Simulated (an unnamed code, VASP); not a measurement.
# BaTiO3 in two plane-wave programs

Wanted: the spread between two codes on one cell, functional and k mesh.

Program: the unnamed code. Level of theory: plane waves, with VASP 6.6.1 beside it; zone-centre phonons at PBEsol and relaxation of cell and atoms at r2SCAN. Results are calculated unless marked as measured.

## 1. Set-up

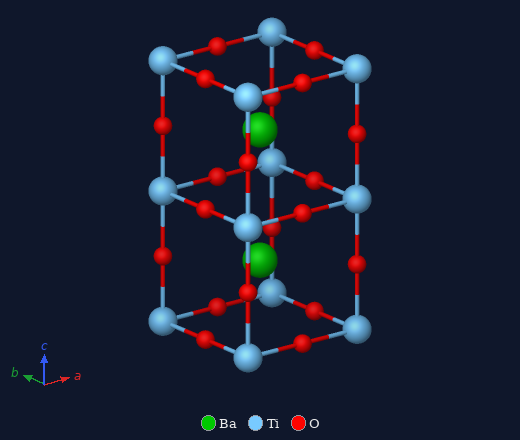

Start, viewed from a free direction; barium green, titanium blue, oxygen red. 1×1×2 cells are drawn. Some periodic images of atoms are drawn too.

As a file:

```xyz
5
Lattice="3.9437 0.0000 0.0000 0.0000 3.9437 0.0000 0.0000 0.0000 3.9437" Properties=species:S:1:pos:R:3 pbc="T T T"
Ba    1.9719    1.9719    1.9719
Ti    0.0000    0.0000    0.0000
O     0.0000    0.0000    1.9719
O     0.0000    1.9719    0.0000
O     1.9719    0.0000    0.0000
```

## 2. VASP: zone-centre phonons, PBEsol

Second derivatives magnify differences that forces hide, and they need a tight electronic threshold.

Lines of VASP's logs that name or quote its potential files are left out.

INCAR

```
SYSTEM = BaTiO3
PREC = Accurate
ENCUT = 560
EDIFF = 1E-08
NELM = 100
ISMEAR = 0
SIGMA = 0.03
LREAL = .FALSE.
ALGO = Normal
GGA = PS
NBANDS = 26
LASPH = .TRUE.
LORBIT = 11
LWAVE = .FALSE.
LCHARG = .FALSE.
KPAR = 8
IBRION = 8
LEPSILON = .TRUE.
LPEAD = .TRUE.
ISIF = 2
```

POSCAR

```
BaTiO3
1.0
    3.9437181964      0.0000000000      0.0000000000
    0.0000000000      3.9437181964      0.0000000000
    0.0000000000      0.0000000000      3.9437181964
Ba Ti O
1 1 3
Direct
    0.5000000000      0.5000000000      0.5000000000
    0.0000000000      0.0000000000      0.0000000000
    0.0000000000      0.0000000000      0.5000000000
    0.0000000000      0.5000000000      0.0000000000
    0.5000000000      0.0000000000      0.0000000000
```

KPOINTS

```
Automatic mesh
0
Gamma
8 8 8
0 0 0
```

PAW data sets: Ba_sv, Ti_sv and O (PBE family, release 64).

Command:

```sh
> mpirun -np 8 vasp_std
```

Numbers of over 12 decimals in the logs are rounded to 6 here.

The program printed:

```text
[banner, memory and clock lines left out]
running    8 mpi-ranks, on    1 nodes
 distrk:  each k-point on    1 cores,    8 groups
 distr:  one band on    1 cores,    1 groups

 POSCAR found type information on POSCAR BaTiO
 POSCAR found :  3 types and       5 ions
|                                                                             |
|           W    W    AA    RRRRR   N    N  II  N    N   GGGG   !!!           |
|           W    W   A  A   R    R  NN   N  II  NN   N  G    G  !!!           |
|           W    W  A    A  R    R  N N  N  II  N N  N  G       !!!           |
|           W WW W  AAAAAA  RRRRR   N  N N  II  N  N N  G  GGG   !            |
|           WW  WW  A    A  R   R   N   NN  II  N   NN  G    G                |
|           W    W  A    A  R    R  N    N  II  N    N   GGGG   !!!           |
|                                                                             |
|     For optimal performance we recommend to set                             |
|       NCORE = 2 up to number-of-cores-per-socket                            |
|     NCORE specifies how many cores store one orbital (NPAR=cpu/NCORE).      |
|     This setting can greatly improve the performance of VASP for DFT.       |
|     The default, NCORE=1 might be grossly inefficient on modern             |
|     multi-core architectures or massively parallel machines. Do your        |
|     Unfortunately you need to use the default for GW and RPA                |
|     calculations (for HF NCORE is supported but not extensively tested      |
|     yet).                                                                   |
|                                                                             |

|                                                                             |
|               ----> ADVICE to this user running VASP <----                  |
|                                                                             |
|     You enforced a specific xc type in the INCAR file but a different       |
|     [... a line on the potential file left out ...]
|     I HOPE YOU KNOW WHAT YOU ARE DOING!                                     |
|                                                                             |

 LDA part: xc-table for (Slater+PW92), standard interpolation
 POSCAR, INCAR and KPOINTS ok, starting setup
 FFT: planning ... GRIDC
 FFT: planning ... GRID_SOFT
 FFT: planning ... GRID
 WAVECAR not read
 entering main loop
       N       E                     dE             d eps       ncg     rms          rms(c)
DAV:   1     0.455522217967E+03    0.45552E+03   -0.21658E+04  1820   0.173E+03
DAV:   2    -0.404495957673E+01   -0.45957E+03   -0.44448E+03  2084   0.461E+02
DAV:   3    -0.498291933524E+02   -0.45784E+02   -0.45417E+02  2188   0.146E+02
DAV:   4    -0.520720699537E+02   -0.22429E+01   -0.22400E+01  2778   0.293E+01
DAV:   5    -0.521177005621E+02   -0.45631E-01   -0.45617E-01  2412   0.397E+00    0.237E+01
DAV:   6    -0.420702574718E+02    0.10047E+02   -0.59361E+01  2594   0.719E+01    0.995E+00
DAV:   7    -0.420650127172E+02    0.52448E-02   -0.87727E+00  2340   0.212E+01    0.679E+00
DAV:   8    -0.419648312446E+02    0.10018E+00   -0.12965E+00  2246   0.108E+01    0.229E+00
DAV:   9    -0.419561861456E+02    0.86451E-02   -0.24774E-01  2348   0.385E+00    0.919E-01
DAV:  10    -0.419593229566E+02   -0.31368E-02   -0.12470E-01  2160   0.221E+00    0.993E-01
DAV:  11    -0.419481428972E+02    0.11180E-01   -0.72211E-02  2750   0.218E+00    0.221E-01
DAV:  12    -0.419475014359E+02    0.64146E-03   -0.32424E-03  2108   0.546E-01    0.704E-02
DAV:  13    -0.419475415657E+02   -0.40130E-04   -0.17540E-03  2526   0.276E-01    0.787E-02
DAV:  14    -0.419474391825E+02    0.10238E-03   -0.40148E-04  2042   0.130E-01    0.423E-02
DAV:  15    -0.419474360455E+02    0.31370E-05   -0.33984E-05  2350   0.501E-02    0.178E-02
DAV:  16    -0.419474336587E+02    0.23867E-05   -0.26905E-05  2088   0.291E-02    0.526E-03
DAV:  17    -0.419474335077E+02    0.15107E-06   -0.28167E-06  2404   0.165E-02    0.642E-03
DAV:  18    -0.419474334172E+02    0.90407E-07   -0.25821E-07  2050   0.545E-03    0.191E-03
DAV:  19    -0.419474334016E+02    0.15649E-07   -0.42895E-08  2286   0.149E-03    0.592E-04
DAV:  20    -0.419474333943E+02    0.72732E-08   -0.27555E-09  1154   0.532E-04
   1 F= -.41947433E+02 E0= -.41947433E+02  d E =-.124853E-45
 Linear response reoptimize wavefunctions to high precision
DAV:   1    -0.419474333878E+02    0.65415E-08   -0.59460E-09  1850   0.692E-04
DAV:   2    -0.419474333879E+02   -0.10232E-09   -0.85825E-10  1082   0.215E-04
DAV:   3    -0.419474333879E+02   -0.63665E-11   -0.22234E-10  1090   0.889E-05
[...]
RMM:  17    -0.102108707227E+01   -0.17052E-05   -0.24509E-06  7450   0.229E-03    0.124E-03
RMM:  18    -0.102108534822E+01    0.17240E-05    0.28709E-06  7603   0.187E-03    0.139E-03
RMM:  19    -0.102108272117E+01    0.26270E-05    0.20116E-06  7982   0.159E-03    0.152E-03
RMM:  20    -0.102108593878E+01   -0.32176E-05   -0.86960E-08  7501   0.140E-03    0.147E-03
 change of polarisation eV/A/(eV/A) component  3 :    -0.215    -0.328     1.945
 dielectric tensor                  component  3 :    -0.635    -0.966     6.737
 Linear response DOF=           4
 Linear response progress:
  Degree of freedom:   1/  4
[...]
RMM:   6    -0.765009323415E+00   -0.46951E-03   -0.18231E-04  8284   0.468E-02    0.476E-03
RMM:   7    -0.765156689803E+00   -0.14737E-03   -0.74559E-05  8607   0.254E-02    0.126E-03
RMM:   8    -0.765185699064E+00   -0.29009E-04   -0.35428E-05  8837   0.149E-02    0.696E-04
RMM:   9    -0.765190063386E+00   -0.43643E-05   -0.12899E-05  8941   0.956E-03    0.467E-04
RMM:  10    -0.765193179014E+00   -0.31156E-05   -0.12704E-05  8864   0.665E-03    0.158E-04
RMM:  11    -0.765192209504E+00    0.96951E-06   -0.10558E-05  9256   0.492E-03    0.140E-04
RMM:  12    -0.765192173933E+00    0.35571E-07   -0.10609E-05  8824   0.390E-03    0.974E-05
RMM:  13    -0.765192565337E+00   -0.39140E-06   -0.89461E-06  9024   0.320E-03    0.795E-05
RMM:  14    -0.765192735084E+00   -0.16975E-06   -0.85283E-06  8438   0.274E-03    0.433E-05
RMM:  15    -0.765192734171E+00    0.91305E-09   -0.76362E-06  9026   0.235E-03    0.470E-05
RMM:  16    -0.765192822167E+00   -0.87996E-07   -0.73665E-06  9599   0.206E-03    0.722E-05
RMM:  17    -0.765193036693E+00   -0.21453E-06   -0.67437E-06  8895   0.184E-03    0.116E-04
RMM:  18    -0.765193092784E+00   -0.56091E-07   -0.60238E-06  8937   0.166E-03    0.122E-04
RMM:  19    -0.765193227879E+00   -0.13510E-06   -0.56330E-06  8899   0.152E-03    0.158E-04
RMM:  20    -0.765193177515E+00    0.50364E-07   -0.49889E-06  8848   0.139E-03    0.159E-04
RMM:  21    -0.765193078111E+00    0.99403E-07   -0.48255E-06  8680   0.130E-03    0.146E-04
 first order change of Fermi-energy   0.49730E-03
 force on displaced ion       2 direction 1 :  -1.088  -0.000  -0.000
 Born effective charge ion    2 direction 1 :   7.380   0.000   0.000
 Linear response progress:
  Degree of freedom:   3/  4
       N       E                     dE             d eps       ncg     rms          rms(c)
RMM:   1    -0.372027822180E+00   -0.37203E+00    0.21695E-01 12772   0.270E+00
RMM:   2    -0.365270055690E+00    0.67578E-02   -0.15437E-02 11923   0.477E-01    0.103E-01
RMM:   3    -0.366765422586E+00   -0.14954E-02   -0.27925E-03 12583   0.185E-01    0.526E-02
RMM:   4    -0.368264870238E+00   -0.14994E-02   -0.94667E-04 12148   0.121E-01    0.162E-02
RMM:   5    -0.368381973841E+00   -0.11710E-03   -0.29688E-04 14265   0.483E-02    0.463E-03
RMM:   6    -0.368407928186E+00   -0.25954E-04   -0.11888E-04 15069   0.243E-02    0.204E-03
RMM:   7    -0.368384560099E+00    0.23368E-04   -0.69930E-05 14228   0.151E-02    0.103E-03
RMM:   8    -0.368394846778E+00   -0.10287E-04   -0.56425E-05 14458   0.970E-03    0.460E-04
RMM:   9    -0.368400736242E+00   -0.58895E-05   -0.46815E-05 14911   0.654E-03    0.303E-04
RMM:  10    -0.368402373621E+00   -0.16374E-05   -0.15844E-05 14594   0.477E-03    0.958E-05
RMM:  11    -0.368403047638E+00   -0.67402E-06   -0.14600E-05 15174   0.343E-03    0.117E-04
RMM:  12    -0.368404571266E+00   -0.15236E-05   -0.45783E-06 14325   0.267E-03    0.640E-05
RMM:  13    -0.368404646451E+00   -0.75186E-07   -0.78329E-06 14766   0.207E-03    0.217E-05
RMM:  14    -0.368404646781E+00   -0.32908E-09   -0.55463E-06 14916   0.168E-03    0.691E-05
RMM:  15    -0.368404595393E+00    0.51388E-07   -0.48635E-06 14950   0.139E-03    0.122E-04
RMM:  16    -0.368405044533E+00   -0.44914E-06   -0.44864E-06 14089   0.120E-03    0.839E-05
RMM:  17    -0.368405125206E+00   -0.80673E-07   -0.26466E-06 15762   0.103E-03    0.958E-05
RMM:  18    -0.368405157863E+00   -0.32657E-07   -0.21875E-06 15356   0.909E-04    0.112E-04
RMM:  19    -0.368405324343E+00   -0.16648E-06   -0.21058E-06 14516   0.819E-04    0.108E-04
RMM:  20    -0.368405353455E+00   -0.29112E-07   -0.13401E-06 15233   0.742E-04    0.120E-04
RMM:  21    -0.368405429268E+00   -0.75813E-07   -0.10832E-06 13780   0.682E-04    0.126E-04
 first order change of Fermi-energy   0.99894E-04
 force on displaced ion       3 direction 1 :  -5.672   0.000   0.000
 Born effective charge ion    3 direction 1 :  -2.160   0.000   0.000
 Linear response progress:
  Degree of freedom:   4/  4
       N       E                     dE             d eps       ncg     rms          rms(c)
RMM:   1    -0.379919919981E+00   -0.37992E+00    0.23270E-01  8117   0.314E+00
RMM:   2    -0.369867166028E+00    0.10053E-01   -0.15459E-02  6943   0.735E-01    0.166E-01
RMM:   3    -0.372047894889E+00   -0.21807E-02   -0.68664E-03  7254   0.308E-01    0.897E-02
RMM:   4    -0.374006552265E+00   -0.19587E-02   -0.22880E-03  7387   0.203E-01    0.284E-02
RMM:   5    -0.374303395251E+00   -0.29684E-03   -0.45228E-04  8550   0.799E-02    0.879E-03
RMM:   6    -0.374338531584E+00   -0.35136E-04   -0.11882E-04  8740   0.347E-02    0.530E-03
RMM:   7    -0.374330401633E+00    0.81300E-05   -0.24869E-05  8530   0.165E-02    0.266E-03
RMM:   8    -0.374309265006E+00    0.21137E-04   -0.10164E-05  7946   0.927E-03    0.495E-04
RMM:   9    -0.374311757883E+00   -0.24929E-05   -0.12062E-05  9075   0.452E-03    0.375E-04
RMM:  10    -0.374311248868E+00    0.50901E-06   -0.77828E-06  8659   0.250E-03    0.978E-05
RMM:  11    -0.374309762173E+00    0.14867E-05   -0.10498E-05  8874   0.144E-03    0.480E-05
RMM:  12    -0.374310107059E+00   -0.34489E-06   -0.40821E-06  9100   0.904E-04    0.559E-05
RMM:  13    -0.374310120715E+00   -0.13656E-07   -0.33558E-06  9204   0.622E-04    0.400E-05
RMM:  14    -0.374310053076E+00    0.67639E-07   -0.14164E-06  8854   0.486E-04    0.818E-06
RMM:  15    -0.374310083130E+00   -0.30053E-07   -0.12960E-06  9186   0.400E-04    0.181E-05
RMM:  16    -0.374310064525E+00    0.18604E-07   -0.47782E-07  8907   0.358E-04    0.891E-06
RMM:  17    -0.374310037943E+00    0.26582E-07   -0.57192E-07  9067   0.332E-04    0.160E-06
RMM:  18    -0.374310047880E+00   -0.99373E-08   -0.35131E-07  8948   0.318E-04    0.610E-06
RMM:  19    -0.374310052211E+00   -0.43309E-08   -0.22933E-07  8886   0.309E-04    0.508E-06
RMM:  20    -0.374310046160E+00    0.60511E-08   -0.14044E-07  8619   0.306E-04    0.142E-06
RMM:  21    -0.374310043946E+00    0.22143E-08   -0.25085E-07  8580   0.302E-04    0.745E-07
RMM:  22    -0.374310045591E+00   -0.16453E-08   -0.13718E-07  7965   0.300E-04    0.151E-06
RMM:  23    -0.374310043616E+00    0.19755E-08   -0.10444E-07  7677   0.299E-04    0.284E-07
RMM:  24    -0.374310043467E+00    0.14867E-09    0.70385E-08  7081   0.299E-04    0.188E-07
 first order change of Fermi-energy  -0.69394E-03
 force on displaced ion       3 direction 3 :  -0.000   0.000  -7.549
 Born effective charge ion    3 direction 3 :   0.000   0.000  -5.827
 Born effective charges drift removed
 Linear response finished
```

[end of part 1 of 3]

[Lines on the potential files, build, host, timing and source positions are cut from VASP's logs without a mark.]

[Logs are printed without paths, hosts, clocks, repeated set-up lines and the standing remarks that a program may print on its own settings, such as how far it seeks lower states.]

[Hosts, paths, dates, database ids (printed as entryN), source tags and the programs' standing remarks are cut or masked in the printed files.]
